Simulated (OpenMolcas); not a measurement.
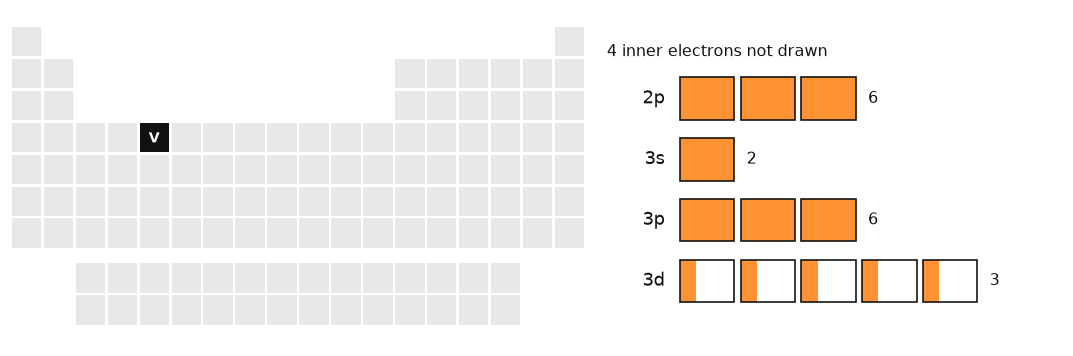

Left, the place of vanadium in the periodic table; right, the outer shells of the leading configuration of the lowest level: a box for each of the 2l + 1 orbitals, shaded by the share of the shell that is filled, with the electron count at the right.

# Multiconfigurational calculation for V²⁺ (part 1 of 2)

System: V²⁺, among 6 point charges of −1.1 e at 1.8 Å, octahedron (Oh), whose field is part of the energies.
Method: state-averaged CASSCF, active space 3 electrons in the shell 3d, basis ANO-RCC-VTZP, DKH2 scalar Hamiltonian, spin-orbit coupling by RASSI with atomic mean-field integrals (OpenMolcas).

## Input
```
&GATEWAY
Coord
1

V 0.0 0.0 0.0
Basis=ANO-RCC-VTZP
Group=XYZ
NoMove
AngMom=0.0 0.0 0.0
AMFI
XField
3 Angstrom 0
1.800000 0.000000 0.000000 -1.100000
0.000000 1.800000 0.000000 -1.100000
0.000000 0.000000 1.800000 -1.100000
&SEWARD
&RASSCF
FileOrb=start.orb
Symmetry=1
Spin=4
nActEl=3 0 0
Inactive=3 6
Ras2=5 0
CIRoot=10 10 1
SDav=10
CIMx=300
Iter=120 100
PrWF=0.3
OrbListing=Nothing
MaxOrb=0
SupSym
1
15 4 5 6 7 8 12 13 14 15 16 17 18 19 20 21
0
LevShft=1.5
>>> COPY $Project.JobIph JOB001
&RASSCF
FileOrb=start.orb
Symmetry=1
Spin=2
nActEl=3 0 0
Inactive=3 6
Ras2=5 0
CIRoot=40 40 1
SDav=40
CIMx=300
Iter=120 100
PrWF=0.3
OrbListing=Nothing
MaxOrb=0
SupSym
1
15 4 5 6 7 8 12 13 14 15 16 17 18 19 20 21
0
LevShft=1.5
>>> COPY $Project.JobIph JOB002
&RASSI
NrOfJobIphs=2 10 40
1 2 3 4 5 6 7 8 9 10
1 2 3 4 5 6 7 8 9 10 11 12 13 14 15 16 17 18 19 20 21 22 23 24 25 26 27
28 29 30 31 32 33 34 35 36 37 38 39 40
IphNames
JOB001
JOB002
EJob
SpinOrbit
DIPRint=1.0
SOCoupling=1000.0
Subsets=2
Property=9
'ANGMOM' 1 'ANGMOM' 2 'ANGMOM' 3 'MLTPL  1' 1 'MLTPL  1' 2 'MLTPL  1' 3
'AMFI' 1 'AMFI' 2 'AMFI' 3
SOProperty=3
'ANGMOM' 1 'ANGMOM' 2 'ANGMOM' 3
```

The file start.orb holds starting orbitals from an earlier step. A driver script formed the levels outside the program, from RASSI's spin-orbit matrix and the active-space energies, averaged over the components of each term or state.

Hardware: 1 thread of Arm Neoverse V1, 24 GiB of memory available, shared host.

Command:
```bash
OMP_NUM_THREADS=1 MOLCAS_MEM=1689 MOLCAS_PROJECT=a pymolcas a.inp > a.log  # once for each step of the input, in one work folder
```

## Output (extracts)
```
--- SEWARD ---
Basis set label: V.ANO-RCC...6S5P3D2F1G.

      Electronic valence basis set:
      ------------------
      Associated Effective Charge  23.000000 au
      Associated Actual Charge     23.000000 au
      Nuclear Model: Point charge

      Shell  nPrim  nBasis  Cartesian Spherical Contaminant
         s      21       6        X
         p      15       5        X
         d      10       3                 X
         f       6       2                 X
         g       4       1                 X
                  Relativistic Douglas-Kroll-Hess integrals:
                    - DKH order of Hamiltonian: 2
                    - DKH order of Properties : 0
                  Atomic mean-field integrals
--- RASSCF ---
Wave function specifications:
      -----------------------------

      Number of closed shell electrons          18
      Number of electrons in active shells       3
      Max number of holes in RAS1 space          0
      Max nr of electrons in RAS3 space          0
      Number of inactive orbitals                9
      Number of active orbitals                  5
      Number of secondary orbitals              45
      Spin quantum number                      1.5
      State symmetry                             1
Orbital specifications:
      -----------------------

      Symmetry species                           1   2
                                                ag  au
      Frozen orbitals                            0   0
      Inactive orbitals                          3   6
      Active orbitals                            5   0
      RAS1 orbitals                              0   0
      RAS2 orbitals                              5   0
      RAS3 orbitals                              0   0
      Secondary orbitals                        22  23
      Deleted orbitals                           0   0
      Number of basis functions                 30  29
      Number of CSFs                            10
      Number of root(s) required                10
      Iter CI   SX   CI       RASSCF       Energy    max ROT     max BLB   max BLB  Level Ln srch  Step   QN
          iter iter root      energy       change     param      element    value   shift minimum  type update
 Nr of preliminary CI iterations:   1
        1   1   10    0  -951.26041515    0.00E+00  -8.23E-02    6  12 2 -1.24E-01*  0.94   0.00    SX    NO
        2   1   10    0  -951.29099031   -3.06E-02* -3.23E-02    3  11 1 -4.43E-02*  0.99   0.00    SX    NO
        3   1    9    0  -951.29513944   -4.15E-03*  2.26E-02    8  16 1  1.84E-02*  0.99   0.00    SX    NO
        4   1    9    0  -951.29660307   -1.46E-03*  1.41E-02    6  14 1  1.11E-02*  0.99   0.00    SX    NO
        5   1    8    0  -951.29719430   -5.91E-04*  1.99E-02    8  16 1  7.05E-03*  0.99   2.50    LS   YES
        6   1    8    0  -951.29758420   -3.90E-04*  5.27E-03    3  11 1  2.25E-03*  0.99   1.25    QN   YES
        7   1    7    0  -951.29761194   -2.77E-05* -1.28E-03    3  11 1  9.30E-04*  0.99   1.19    QN   YES
        8   1    7    0  -951.29761654   -4.60E-06*  1.06E-03    4  12 1 -3.61E-04*  0.99   1.83    LS   YES
        9   1    7    0  -951.29761774   -1.20E-06*  7.00E-04    5  14 2 -4.00E-04*  0.99   1.00    QN   YES
       10   1    7    0  -951.29761893   -1.20E-06*  4.53E-04    5  14 2 -2.67E-04*  0.99   1.65    LS   YES
       11   1    6    0  -951.29761915   -2.19E-07* -1.06E-04    3  11 1 -2.22E-04*  0.99   1.00    QN   YES
       12   1    5    0  -951.29761922   -6.69E-08*  5.60E-05    3  11 1 -5.72E-05   0.99   1.48    QN   YES
       13   1    4    0  -951.29761923   -8.78E-09   2.43E-06    3   9 1 -6.91E-06   0.99   1.01    QN   YES
      Convergence after 13 iterations
       14   1    4    0  -951.29761923   -6.70E-11   2.43E-06    6  15 2  2.48E-06   0.99   1.01    QN   YES
      Natural orbitals and occupation numbers for root  1
      sym 1:   1.000000   1.000000   0.000000   1.000000  -0.000000
      Natural orbitals and occupation numbers for root  2
      sym 1:   0.000227   1.000000   0.000227   0.999773   0.999773
      Natural orbitals and occupation numbers for root  3
      sym 1:   1.000000   0.213233   0.786767   0.786767   0.213233
::    RASSCF root number  1 Total energy:   -951.35699957
::    RASSCF root number  2 Total energy:   -951.32418285
::    RASSCF root number  3 Total energy:   -951.32418285
::    RASSCF root number  4 Total energy:   -951.32418285
::    RASSCF root number  5 Total energy:   -951.29922800
::    RASSCF root number  6 Total energy:   -951.29922800
::    RASSCF root number  7 Total energy:   -951.29922800
::    RASSCF root number  8 Total energy:   -951.24965339
::    RASSCF root number  9 Total energy:   -951.24965339
::    RASSCF root number 10 Total energy:   -951.24965339
--- RASSCF ---
Wave function specifications:
      -----------------------------

      Number of closed shell electrons          18
      Number of electrons in active shells       3
      Max number of holes in RAS1 space          0
      Max nr of electrons in RAS3 space          0
      Number of inactive orbitals                9
      Number of active orbitals                  5
      Number of secondary orbitals              45
      Spin quantum number                      0.5
      State symmetry                             1
Orbital specifications:
      -----------------------

      Symmetry species                           1   2
                                                ag  au
      Frozen orbitals                            0   0
      Inactive orbitals                          3   6
      Active orbitals                            5   0
      RAS1 orbitals                              0   0
      RAS2 orbitals                              5   0
      RAS3 orbitals                              0   0
      Secondary orbitals                        22  23
      Deleted orbitals                           0   0
      Number of basis functions                 30  29
      Number of CSFs                            40
      Number of root(s) required                40
      Iter CI   SX   CI       RASSCF       Energy    max ROT     max BLB   max BLB  Level Ln srch  Step   QN
          iter iter root      energy       change     param      element    value   shift minimum  type update
 Nr of preliminary CI iterations:   1
        1   1    6    0  -951.20537980    0.00E+00   1.38E-02    4  12 1 -1.06E-02*  0.98   0.00    SX    NO
        2   1    9    0  -951.20643545   -1.06E-03*  7.42E-03    4  12 2 -9.18E-03*  0.96   0.00    SX    NO
        3   1    8    0  -951.20680467   -3.69E-04*  5.32E-03    4  12 2 -4.16E-03*  0.96   0.00    SX    NO
        4   1    8    0  -951.20696660   -1.62E-04*  3.62E-03    4  12 2 -2.74E-03*  0.96   0.00    SX    NO
        5   1    8    0  -951.20704013   -7.35E-05* -5.31E-03    4  12 2 -1.73E-03*  0.95   2.50    LS   YES
        6   1    7    0  -951.20709632   -5.62E-05*  2.16E-03    4  12 1 -5.15E-04*  0.95   1.41    LS   YES
        7   1    7    0  -951.20710155   -5.23E-06*  4.48E-04    6  14 1  4.70E-04*  0.95   1.01    QN   YES
        8   1    7    0  -951.20710260   -1.05E-06* -5.78E-04    6  14 1  2.73E-04*  0.95   2.29    LS   YES
        9   1    6    0  -951.20710309   -4.91E-07*  1.56E-04    6  19 1  1.77E-04*  0.95   1.00    QN   YES
       10   1    6    0  -951.20710322   -1.32E-07* -1.82E-04    6  19 1  9.88E-05   0.95   2.17    LS   YES
       11   1    5    0  -951.20710328   -5.40E-08*  2.08E-05    2  11 1  6.04E-05   0.95   1.00    QN   YES
       12   1    5    0  -951.20710328   -3.57E-09  -4.59E-06    4  15 2 -1.51E-05   0.95   1.22    QN   YES
      Convergence after 12 iterations
       13   1    5    0  -951.20710328   -2.95E-10  -4.59E-06    2  11 1 -3.88E-06   0.95   1.22    QN   YES
      Natural orbitals and occupation numbers for root  1
      sym 1:   0.020894   0.947442   0.062061   1.010013   0.959589
      Natural orbitals and occupation numbers for root  2
      sym 1:   0.062061   0.997254   0.020894   0.934683   0.985107
      Natural orbitals and occupation numbers for root  3
      sym 1:   0.967112   0.934453   0.041447   0.997873   0.059115
::    RASSCF root number  1 Total energy:   -951.28546106
::    RASSCF root number  2 Total energy:   -951.28546106
::    RASSCF root number  3 Total energy:   -951.28180662
::    RASSCF root number  4 Total energy:   -951.28180662
::    RASSCF root number  5 Total energy:   -951.28180662
::    RASSCF root number  6 Total energy:   -951.26437616
::    RASSCF root number  7 Total energy:   -951.26184518
::    RASSCF root number  8 Total energy:   -951.26184518
::    RASSCF root number  9 Total energy:   -951.26184518
::    RASSCF root number 10 Total energy:   -951.24819719
::    RASSCF root number 11 Total energy:   -951.24819719
::    RASSCF root number 12 Total energy:   -951.24819719
::    RASSCF root number 13 Total energy:   -951.24763354
::    RASSCF root number 14 Total energy:   -951.24763354
::    RASSCF root number 15 Total energy:   -951.24763354
::    RASSCF root number 16 Total energy:   -951.24142157
::    RASSCF root number 17 Total energy:   -951.24142157
::    RASSCF root number 18 Total energy:   -951.22346922
::    RASSCF root number 19 Total energy:   -951.22346922
::    RASSCF root number 20 Total energy:   -951.22346922
::    RASSCF root number 21 Total energy:   -951.21028763
::    RASSCF root number 22 Total energy:   -951.21028763
::    RASSCF root number 23 Total energy:   -951.21028763
::    RASSCF root number 24 Total energy:   -951.20315444
::    RASSCF root number 25 Total energy:   -951.20315444
::    RASSCF root number 26 Total energy:   -951.20315444
::    RASSCF root number 27 Total energy:   -951.18173712
::    RASSCF root number 28 Total energy:   -951.17761235
::    RASSCF root number 29 Total energy:   -951.17761235
::    RASSCF root number 30 Total energy:   -951.17761235
```

(Continued in part 2.) Outcome of the run: converged.

Run time: the OpenMolcas run behind this took 52 s (wall time) on one thread of Arm Neoverse V1. The machine was shared with other jobs, which can slow a run.
